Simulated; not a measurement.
# AlN: what the settings do to the optical spectrum, part 2 of 2

Aim: to see which settings the spectrum of AlN depends on, and what each costs. The cell comes from an older database entry, whose edges can differ from later determinations, mostly by under a per cent.

DFT, PBE, plane-wave PAW, default files, scalar-relativistic, independent-particle optical response without local fields.

So far. Step 5 (Functional r2SCAN): ε∞ goes from 4.65 to 4.19, the least direct gap goes from 4.21 to 4.86 eV, the onset goes from 4.38 to 5.04 eV and the main peak goes from 7.96 to 8.74 eV, at 1.5 times the base run's time. Step 6 (Functional LDA): ε∞ goes from 4.65 to 4.73, the least direct gap goes from 4.21 to 4.24 eV, the onset goes from 4.38 to 4.41 eV and the main peak goes from 7.96 to 7.83 eV, at 1.4 times the base run's time.

The database entry behind the starting cell differs from later determinations by our own check (inner coordinate u about 0.002 short), so it need not match the best structure at ambient conditions.

In doubt: masses and optical values from hybrid runs of this build are listed as unsure, which bears on optical spectra.

## 7. Functional PBEsol

Another local or semilocal functional on the same cell shows how much of the result is the choice of functional.

This step: DFT, PBEsol, plane-wave PAW, default files, scalar-relativistic, independent-particle optical response without local fields.

Input file input.yaml:

```yaml
crystal:
  lattice:
    - [3.113, 0.0, 0.0]
    - [-1.5565, 2.695937082, 0.0]
    - [0.0, 0.0, 4.981]
  atoms:
    - { symbol: Al, position: [0.6666666667, 0.3333333333, 0.5] }
    - { symbol: Al, position: [0.3333333333, 0.6666666667, 0.0] }
    - { symbol: "N", position: [0.6666666667, 0.3333333333, 0.88] }
    - { symbol: "N", position: [0.3333333333, 0.6666666667, 0.38] }
kpoints:
  mp_grid: { grid: [8, 8, 5] }
scf:
  occupations: { method: fixed }
hamiltonian:
  xc: pbesol
  pseudopotentials: { kind: paw }
output:
  optics:
    e_range: [0, 20]
    de: 0.05
    sigma: 0.1
    nscf_kmesh: { grid: [12, 12, 6] }
    bands: { spectra_wanted_up_to: 20 }
```

Command:

```bash
dft run input.yaml --threads 4 --pin off --max-ram 8192MiB --backend cpu --events-out ev --progress --plain --runs-dir out
```

Numbers of over 12 decimals in the logs are rounded to 6 here.

The log of the run:

```text
[...]
Crystal: 4 atoms, lattice volume = 41.803 Å³
Basis set: ecut = 420 eV, 809 PW (Γ)
Bands: 12, of which v1, the nominal top of the filled ones, is band 8 counted from 1 (7 counted from 0)
[...]
k-points: 30 of 320 (time reversal used)
[...]
SCF 1 converged in 7 iterations: F = -1811.915190 eV  dr2 = 3.97e-12
[...]
SCF converged after 7 iterations
Free energy (F): -1811.915190 eV
[...]
Fermi energy:    7.020622 eV
[...]
(head of the table of spectra)
# eps_inf(xx yy zz) = 4.689204 4.689204 4.880619
# eps_inf_bands = all
# eps_inf_summed_bands(xx yy zz) = 4.652419 4.652419 4.844294
# eps_inf_completed(xx yy zz) = 4.689204 4.689204 4.880619
# k_sum = mesh_cells
# eps2_relative_error = 0.0012
# eps_inf_relative_error = 0.0038
# f_sum_n_eff(xx yy zz) = 12.415497 12.415497 12.409041 of n_electrons = 16.000000
# f_sum_n_eff_momentum_only(xx yy zz) = 13.237612 13.237612 13.253047
# n_bands = 31
# n_bands_set_by = photon_energy
# valid_up_to_ev = 30.193545
# evaluated_top_ev = 48.450000
# all_electron_strengths = true
# band_completion = completed
# lanczos_steps = 8
# wanted_up_to_ev = 20.000000
# change_inside_cells = 0.0013 (estimated)
```

Wall time 14 s (4 threads of Arm Neoverse V1, shared host); peak memory 0.68 GiB.

Numbers from this step:

```
electronic dielectric constant ε∞, mean over x, y and z (by symmetry where fewer were run) : 4.753
absorption onset, first axis (α over 10⁴ cm⁻¹, or the direct gap if that lies higher)      : 4.303 eV
main peak of Im epsilon, first axis                                                        : 7.844 eV
least direct gap on the mesh                                                               : 4.133 eV
spectra valid up to                                                                        : 30.19 eV
program's estimate of the k-sum error in Im epsilon                                        : 0.12 %
electrons in the f-sum                                                                     : 12.42
```

The Im ε, E ∥ x or y has structure finer than the step of the table below, so its rows give means over 1 eV, whole bins alone (the curve runs from 0 to 20 eV). Peaks (eV: height): base run 8.0: 10.0, 10.8: 7.49, 11.8: 6.00; functional PBEsol 7.8: 10.3, 10.7: 7.53, 11.7: 6.07.

The runs together, line E ∥ x or y. Table of Im ε, E ∥ x or y by photon energy; means over each step:

| photon energy (eV) | base run | functional PBEsol |
| --- | --- | --- |
| 3 | 0 | 0 |
| 4 | 0.0333 | 0.0681 |
| 5 | 0.776 | 0.842 |
| 6 | 2.27 | 2.75 |
| 7 | 6.69 | 7.31 |
| 8 | 8.57 | 8.45 |
| 9 | 5.43 | 5.30 |
| 10 | 4.38 | 4.58 |
| 11 | 5.48 | 5.49 |
| 12 | 5.56 | 5.68 |
| 13 | 4.58 | 4.36 |
| 14 | 2.94 | 2.87 |
| 15 | 1.79 | 1.70 |
| 16 | 1.20 | 1.16 |
| 17 | 0.890 | 0.859 |
| 18 | 0.476 | 0.463 |
| 19 | 0.411 | 0.401 |

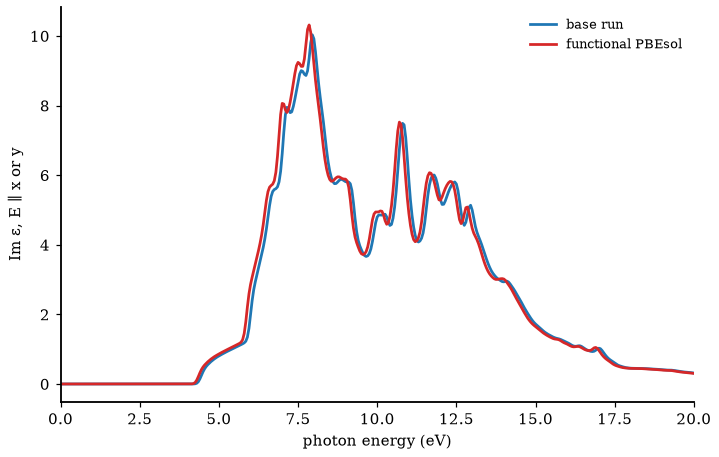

Im ε, E ∥ x or y, plotted against photon energy.

ε∞ goes from 4.65 to 4.75, the least direct gap goes from 4.21 to 4.13 eV, the onset goes from 4.38 to 4.30 eV and the main peak goes from 7.96 to 7.84 eV, at about the same cost.

## 8. Cost and result

Times are for 4 threads of Arm Neoverse V1, shared host. Results by setting:

| no. | run | electronic dielectric constant ε∞, mean over x, y and z (by symmetry where fewer were run) | least direct gap on the mesh (eV) | time | memory (GiB) |
| --- | --- | --- | --- | --- | --- |
| 1 | spectrum | 4.651 | 4.213 | 14 s | 0.68 |
| 2 | base functional on a coarse mesh, 8×8×5 (k not converged) | 4.587 | 4.213 | 1.7 s | 0.29 |
| 3 | hybrid HSE06 (k not converged) | 3.849 | 5.580 | 8 min | 0.94 |
| 4 | functional r2SCAN | 4.195 | 4.859 | 20 s | 0.80 |
| 5 | functional LDA | 4.730 | 4.239 | 20 s | 0.69 |
| 6 | functional PBEsol | 4.753 | 4.133 | 14 s | 0.68 |

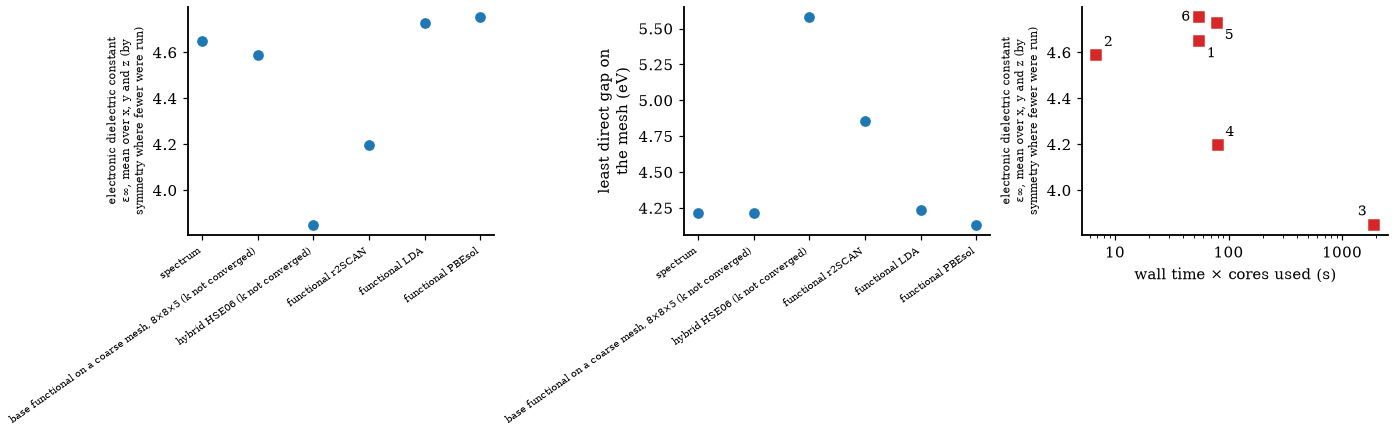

The series as plots; the last panel sets the first result against cost, with the runs numbered as in the table.

## 9. What came out

```json
{"electronic dielectric constant ε∞, mean over x, y and z (by symmetry where fewer were run) (independent particles)": "4.65", "absorption onset, first axis (α over 10⁴ cm⁻¹, or the direct gap if that lies higher)": "4.38 eV", "main peak of Im epsilon, first axis": "7.96 eV"}
```

In words: ε∞ moves most in “hybrid HSE06, against base functional on a coarse mesh, 8×8×5” (-16 %), “functional r2SCAN” (-10 %) and “functional PBEsol” (+2 %). The absorption coefficient passes 10⁴ cm⁻¹ at 4.38 eV, in the ultraviolet, so the visible is passed. Across the runs of step 8 the electronic dielectric constant ε∞, mean over x, y and z (by symmetry where fewer were run) runs from 3.85 (hybrid HSE06 (k not converged)) to 4.75 (functional PBEsol), while the wall time spans a factor of 282. Excitons and phonon-assisted transitions are missing, and so are local fields; PBE gaps are as a rule too small, which pulls the onset down and ε∞ up. In the base run ε includes the program's bounded estimate of what the bands above those summed add.

[Logs are printed without paths, hosts, clocks, repeated set-up lines and the standing remarks that a program may print on its own settings, such as how far it seeks lower states.]

[Hosts, paths, dates, database ids (printed as entryN), source tags and the programs' standing remarks are cut or masked in the printed files.]
